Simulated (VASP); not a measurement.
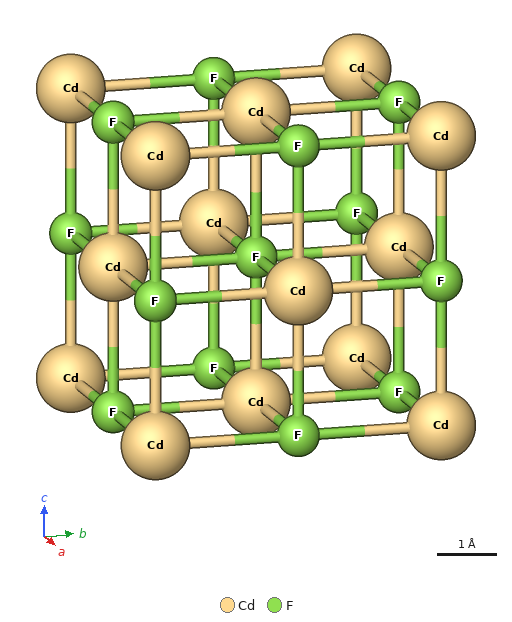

Figure 1. The structure as given in the input (ball-and-stick view of the cell of the calculation, seen slightly off an axis).

Run report: CdF, band-structure run (part 1 of 2)

CdF (Fm-3m, 8 atoms in the cell), computed with Kohn-Sham DFT of a periodic cell, PBE with TS, VASP PAW PBE potentials, recommended, release 54, no spin polarisation (VASP 6.6.1).

The structure was made by swapping elements on the sites of another compound; it need not be a known phase.

### INCAR
```
SYSTEM = CdF
ALGO     = Normal         ! electronic algorithm
EDIFF    = 1E-7           ! SCF threshold, eV
ENCUT    = 400            ! plane-wave cutoff, eV
GGA      = PE             ! functional
ISIF     = 2              ! what is computed and relaxed
ISMEAR   = 0              ! smearing method
IVDW     = 2              ! dispersion correction
LASPH    = .TRUE.         ! aspherical terms in the spheres
LCHARG   = .FALSE.        ! write CHGCAR
LREAL    = .FALSE.        ! projectors in reciprocal space
LWAVE    = .FALSE.        ! write WAVECAR
NBANDS   = 48             ! bands
NELM     = 60             ! most SCF steps
PREC     = Accurate       ! precision mode
SIGMA    = 0.01           ! smearing width, eV
```

### KPOINTS
```
k-points
0
G
  5 5 5
  0 0 0
```

### KPOINTS_OPT
```
path GXMGRX,MR
10
line-mode
reciprocal
 0.0000000000  0.0000000000  0.0000000000  G
 0.0000000000  0.5000000000  0.0000000000  X

 0.0000000000  0.5000000000  0.0000000000  X
 0.5000000000  0.5000000000  0.0000000000  M

 0.5000000000  0.5000000000  0.0000000000  M
 0.0000000000  0.0000000000  0.0000000000  G

 0.0000000000  0.0000000000  0.0000000000  G
 0.5000000000  0.5000000000  0.5000000000  R

 0.5000000000  0.5000000000  0.5000000000  R
 0.0000000000  0.5000000000  0.0000000000  X

 0.5000000000  0.5000000000  0.0000000000  M
 0.5000000000  0.5000000000  0.5000000000  R
```

### POSCAR
```
Cd F 
 1.0000000000000000
     5.0624024800000003    0.0000000000000000    0.0000000000000000
     0.0000000000000000    5.0624024800000003    0.0000000000000000
     0.0000000000000000    0.0000000000000000    5.0624024800000003
 Cd  F  
   4   4
Cartesian
  0.0000000000000000  0.0000000000000000  0.0000000000000000
  0.0000000000000000  2.5312012400000001  2.5312012400000001
  2.5312012400000001  0.0000000000000000  2.5312012400000001
  2.5312012400000001  2.5312012400000001  0.0000000000000000
  2.5312012400000001  0.0000000000000000  0.0000000000000000
  0.0000000000000000  2.5312012400000001  0.0000000000000000
  0.0000000000000000  0.0000000000000000  2.5312012400000001
  2.5312012400000001  2.5312012400000001  2.5312012400000001
```

Run on 1 thread of Intel Xeon (Sapphire Rapids), 176 GiB of memory available, shared host.

Launched with:
```bash
ase convert -i cif -o vasp CdF.cif POSCAR
cat potpaw_PBE.54/Cd/POTCAR potpaw_PBE.54/F/POTCAR > POTCAR
mpirun -np 1 vasp_std > vasp.out
```

### OSZICAR
```
N       E                     dE             d eps       ncg     rms          rms(c)
DAV:   1     0.598353801425E+03    0.59835E+03   -0.36619E+04   968   0.130E+03
DAV:   2     0.116594389658E+02   -0.58669E+03   -0.56264E+03  1056   0.391E+02
DAV:   3    -0.241082039398E+02   -0.35768E+02   -0.35485E+02  1048   0.104E+02
DAV:   4    -0.243559077873E+02   -0.24770E+00   -0.24765E+00  1032   0.880E+00
DAV:   5    -0.243567691369E+02   -0.86135E-03   -0.86134E-03  1056   0.476E-01    0.122E+01
DAV:   6    -0.201374188779E+02    0.42194E+01   -0.11941E+01  1320   0.415E+01    0.772E+00
DAV:   7    -0.202369119717E+02   -0.99493E-01   -0.24921E+00   976   0.934E+00    0.467E+00
DAV:   8    -0.201709513551E+02    0.65961E-01   -0.60473E-01  1016   0.439E+00    0.141E+00
DAV:   9    -0.201282574032E+02    0.42694E-01   -0.10637E-01  1216   0.262E+00    0.261E-01
DAV:  10    -0.201295743722E+02   -0.13170E-02   -0.13688E-02   976   0.677E-01    0.143E-01
[... 44 further cycles ...]
DAV:   7    -0.493938955232E+04   -0.22756E-05      936
DAV:   8    -0.493938955236E+04   -0.38451E-07      672
       N       E                     dE             ncg
DAV:   1     0.113604527442E+04   -0.17661E+05      984
DAV:   2    -0.454338929211E+04   -0.56794E+04     1056
DAV:   3    -0.488834873677E+04   -0.34496E+03     1088
DAV:   4    -0.489072363646E+04   -0.23749E+01      960
DAV:   5    -0.489073625442E+04   -0.12618E-01     1064
DAV:   6    -0.489073640584E+04   -0.15143E-03      960
DAV:   7    -0.489073640833E+04   -0.24901E-05      896
DAV:   8    -0.489073640838E+04   -0.45467E-07      648
```

### Parts of OUTCAR
```
SYSTEM = CdF
   EDIFF = 1E-7
   ENCUT = 400
   GGA = PE
   ISIF = 2
   ISMEAR = 0
   IVDW = 2
   LASPH = .TRUE.
   LREAL = .FALSE.
   NELM = 60
   PREC = Accurate
  IVDW =   2
  VDW_C6AU =    452.000     9.520 au
  VDW_ALPHA =   39.700   3.800 au
  VDW_R0AU =    3.987   3.042 au
  VDW_RADIUS =    50.000 A
  VDW_IDAMPF =  0
  VDW_S6 =     1.000
  VDW_SR =     0.940
  VDW_D =    20.000

 ion  position               nearest neighbor table
   1  0.000  0.000  0.000-   5 2.53   6 2.53   7 2.53   7 2.53   6 2.53   5 2.53   2 3.58   3 3.58
                             2 3.58   2 3.58   4 3.58   3 3.58   2 3.58   3 3.58   4 3.58   4 3.58
   2  0.000  0.500  0.500-   6 2.53   7 2.53   8 2.53   6 2.53   7 2.53   8 2.53   1 3.58   4 3.58
                             1 3.58   1 3.58   3 3.58   3 3.58   1 3.58   3 3.58   4 3.58   4 3.58
   3  0.500  0.000  0.500-   5 2.53   7 2.53   8 2.53   5 2.53   8 2.53   7 2.53   1 3.58   4 3.58
                             1 3.58   2 3.58   4 3.58   2 3.58   4 3.58   1 3.58   2 3.58   4 3.58
   4  0.500  0.500  0.000-   5 2.53   6 2.53   8 2.53   8 2.53   5 2.53   6 2.53   2 3.58   3 3.58
                             1 3.58   1 3.58   3 3.58   2 3.58   3 3.58   1 3.58   2 3.58   3 3.58
   5  0.500  0.000  0.000-   1 2.53   3 2.53   4 2.53   3 2.53   4 2.53   1 2.53
   6  0.000  0.500  0.000-   1 2.53   2 2.53   4 2.53   2 2.53   1 2.53   4 2.53
   7  0.000  0.000  0.500-   1 2.53   2 2.53   3 2.53   1 2.53   2 2.53   3 2.53
   8  0.500  0.500  0.500-   2 2.53   3 2.53   4 2.53   4 2.53   3 2.53   2 2.53

  LATTYP: Found a simple cubic cell.
 ALAT       =     5.0624024800

  Lattice vectors:

 A1 = (   5.0624024800,   0.0000000000,   0.0000000000)
 A2 = (   0.0000000000,   5.0624024800,   0.0000000000)
 A3 = (   0.0000000000,   0.0000000000,   5.0624024800)

Analysis of symmetry for initial positions (statically):
=====================================================================
 Subroutine PRICEL returns following result:

  LATTYP: Found a face centered cubic cell.
 ALAT       =     5.0624024800

  Lattice vectors:

 A1 = (   2.5312012400,  -2.5312012400,   0.0000000000)
 A2 = (   2.5312012400,   0.0000000000,   2.5312012400)
 A3 = (   0.0000000000,  -2.5312012400,   2.5312012400)

   4 primitive cells build up your supercell.

 Routine SETGRP: Setting up the symmetry group for a
 simple cubic supercell.

 Subroutine GETGRP returns: Found 48 space group operations
 (whereof 48 operations were pure point group operations)
 out of a pool of 48 trial point group operations.

The static configuration has the point symmetry O_h .

Analysis of symmetry for dynamics (positions and initial velocities):
=====================================================================
 Subroutine PRICEL returns following result:

  LATTYP: Found a face centered cubic cell.
 ALAT       =     5.0624024800

  Lattice vectors:

 A1 = (   2.5312012400,  -2.5312012400,   0.0000000000)
 A2 = (   2.5312012400,   0.0000000000,   2.5312012400)
 A3 = (   0.0000000000,  -2.5312012400,   2.5312012400)

   4 primitive cells build up your supercell.

 Routine SETGRP: Setting up the symmetry group for a
 simple cubic supercell.

 Subroutine GETGRP returns: Found 48 space group operations
 (whereof 48 operations were pure point group operations)
 out of a pool of 48 trial point group operations.

The dynamic configuration has the point symmetry O_h .

 Subroutine INISYM returns: Found 48 space group operations
 (whereof 48 operations are pure point group operations),
 and found     4 'primitive' translations

----------------------------------------------------------------------------------------

                                     Primitive cell

  volume of cell :      32.4347

  direct lattice vectors                    reciprocal lattice vectors
     2.531201240 -2.531201240  0.000000000     0.197534669 -0.197534669 -0.197534669
     2.531201240  0.000000000  2.531201240     0.197534669  0.197534669  0.197534669
     0.000000000 -2.531201240  2.531201240    -0.197534669 -0.197534669  0.197534669

  length of vectors
     3.579659123  3.579659123  3.579659123     0.342140084  0.342140084  0.342140084

  position of ions in fractional coordinates (direct lattice)
     0.000000000  0.000000000  0.000000000
     0.500000000  0.500000000  0.500000000

  ion indices of the primitive-cell ions
   primitive index   ion index
                 1           1
                 2           5

----------------------------------------------------------------------------------------

 KPOINTS: k-points

Automatic generation of k-mesh.
 Grid dimensions read from file:
 generate k-points for:    5    5    5

 Generating k-lattice:

  Cartesian coordinates                     Fractional coordinates (reciprocal lattice)
     0.039506934  0.000000000  0.000000000     0.200000000  0.000000000  0.000000000
     0.000000000  0.039506934  0.000000000     0.000000000  0.200000000  0.000000000
     0.000000000  0.000000000  0.039506934     0.000000000  0.000000000  0.200000000

  Length of vectors
     0.039506934  0.039506934  0.039506934

  Shift w.r.t. Gamma in fractional coordinates (k-lattice)
     0.000000000  0.000000000  0.000000000

 Subroutine IBZKPT returns following result:
 ===========================================

 Found     10 irreducible k-points:

 Following reciprocal coordinates:
            Coordinates               Weight
  0.000000  0.000000  0.000000      1.000000
  0.200000  0.000000  0.000000      6.000000
  0.400000  0.000000  0.000000      6.000000
  0.200000  0.200000  0.000000     12.000000
  0.400000  0.200000  0.000000     24.000000
  0.400000  0.400000  0.000000     12.000000
  0.200000  0.200000  0.200000      8.000000
  0.400000  0.200000  0.200000     24.000000
  0.400000  0.400000  0.200000     24.000000
  0.400000  0.400000  0.400000      8.000000
   k-points           NKPTS =     10   k-points in BZ     NKDIM =     10   number of bands    NBANDS=     48
   number of dos      NEDOS =    301   number of ions     NIONS =      8
   total plane-waves  NPLWV =  46656
   dimension x,y,z NGX =    36 NGY =   36 NGZ =   36
   dimension x,y,z NGXF=    72 NGYF=   72 NGZF=   72
   ions per type =               4   4
   NGX,Y,Z   is equivalent  to a cutoff of  11.82, 11.82, 11.82 a.u.
   NGXF,Y,Z  is equivalent  to a cutoff of  23.64, 23.64, 23.64 a.u.
 SYSTEM =  CdF
   PREC   = accura    normal or accurate (medium, high low for compatibility)
   ISTART =      0    job   : 0-new  1-cont  2-samecut
   ICHARG =      2    charge: 1-file 2-atom 10-const
   ISPIN  =      1    spin polarized calculation?
   LNONCOLLINEAR =      F non collinear calculations
   LSORBIT =      F    spin-orbit coupling
   LASPH  =      T    aspherical Exc in radial PAW
   ENCUT  =  400.0 eV  29.40 Ry    5.42 a.u.   8.26  8.26  8.26*2*pi/ulx,y,z
   NELM   =     60;   NELMIN=  2; NELMDL= -5     # of ELM steps
   EDIFF  = 0.1E-06   stopping-criterion for ELM
   LREAL  =      F    real-space projection
   EDIFFG = 0.1E-05   stopping-criterion for IOM
   NSW    =      0    number of steps for IOM
   IBRION =     -1    ionic relax: 0-MD 1-quasi-New 2-CG
   NFREE  =      0    steps in history (QN), initial steepest desc. (CG)
   ISIF   =      2    stress and relaxation
   ISYM   =      2    0-nonsym 1-usesym 2-fastsym
   POTIM  = 0.5000    time-step for ionic-motion
   TEBEG  =    0.0;   TEEND  =   0.0 temperature during run
   PSTRESS=    0.0 pullay stress
   NELECT =      76.0000    total number of electrons
   NUPDOWN=      -1.0000    fix difference up-down
   EMIN   =  10.00;   EMAX   =-10.00  energy-range for DOS
   EFERMI =   0.00;   METHOD = LEGACY
   ISMEAR =     0;   SIGMA  =   0.01  broadening in eV -4-tet -1-fermi 0-gaus
   EFERMI_NEDOS =   21; number of points for ismear=-14 and -15
   IALGO  =     38    algorithm
   IMIX   =      4    mixing-type and parameters
     AMIX     =   0.40;   BMIX     =  1.00
     AMIX_MAG =   1.60;   BMIX_MAG =  1.00
  volume/ion in A,a.u.               =      16.22       109.44
  Fermi-wavevector in a.u.,A,eV,Ry     =   1.369796  2.588540 25.529186  1.876342
  Thomas-Fermi vector in A             =   2.495640
   LORBIT       =      0    0 simple, 1 ext, 2 COOP (PROOUT), +10 PAW based schemes
   GGA     = PE    functional components
   LHFCALC =     F    Hartree Fock is set to
   AEXX    =    0.0000 exact exchange contribution
   IVDW    =     2    specifies the selected vdW correction
   LEPSILON=     F    determine dielectric tensor
   LRPA    =     F    only Hartree local field effects (RPA)
 non-spin polarized calculation
 Gauss-broadening in eV      SIGMA  =   0.01
  energy-cutoff  :      400.00
  volume of cell :      129.74
 maximum number of plane-waves:      2373
 NGX is ok and might be reduce to    36
   NGX = 17   NGY = 17   NGZ = 17

 number of electron      76.0000180 magnetization

 Free energy of the ion-electron system (eV)
  ---------------------------------------------------
  ext. energy  EPLUGINS =         0.00000000
  ---------------------------------------------------
  free energy    TOTEN  =       -20.12968225 eV

  energy without entropy =      -20.12841567  energy(sigma->0) =      -20.12904896

 E-fermi :   2.8122     XC(G=0): -10.4508     alpha+bet : -6.5247

 val. band max:        2.8047345141   @ k =   0.4000   0.4000   0.2000
 cond. band min:       2.8323962791   @ k =   0.2000   0.2000   0.0000
 fundamental gap:      0.0276617650
 Fermi energy:         2.8121583216
```
